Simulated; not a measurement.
# The band structure of MoS₂

MoS₂, trigonal, space group R3m (No. 160), with a = 3.143 Å and c = 18.846 Å. These bands were calculated with the PBE functional and spin–orbit coupling (a plane-wave cutoff of 420 eV and 12 × 12 × 12 k-points). Dots are the computed points. Zero is the top of the valence band.

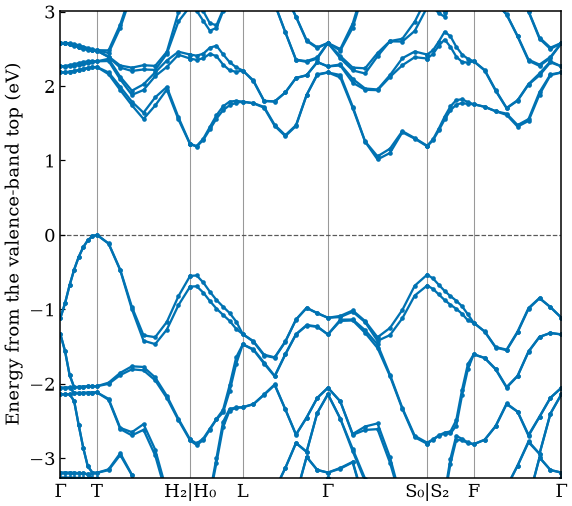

On the lines shown, the highest filled state is at T, the lowest empty one between Γ and S₀ (about 50 % of the way from Γ). The gap between them is 1.01 eV and indirect; the smallest vertical gap is 1.72 eV, at S₀. Gaps from PBE tend to fall short of measured ones, often by a third or more.

```
point  highest filled (eV)  lowest empty (eV)  difference (eV)
    Γ                −1.11               2.18             3.30
    T                 0.00               2.25             2.25
   H₂                −0.55               1.22             1.77
   H₀                −0.55               1.22             1.77
    L                −1.33               1.79             3.12
   S₀                −0.54               1.19             1.72
   S₂                −0.54               1.19             1.72
    F                −1.18               1.75             2.94
```

What the underlying runs cost (PBE, spin-orbit, MoS2, 3 atoms, k-mesh 12×12×12, cutoff 420 eV), all on 2 threads of Intel Xeon Platinum 8375C at 2.90GHz (Ice Lake), shared host:

| run | dense mesh | wall time |
| --- | --- | --- |
| SCF | – | 48 s |
| SCF, dense-mesh levels and bands, from a saved state | 18×18×18 | 2.4 min |
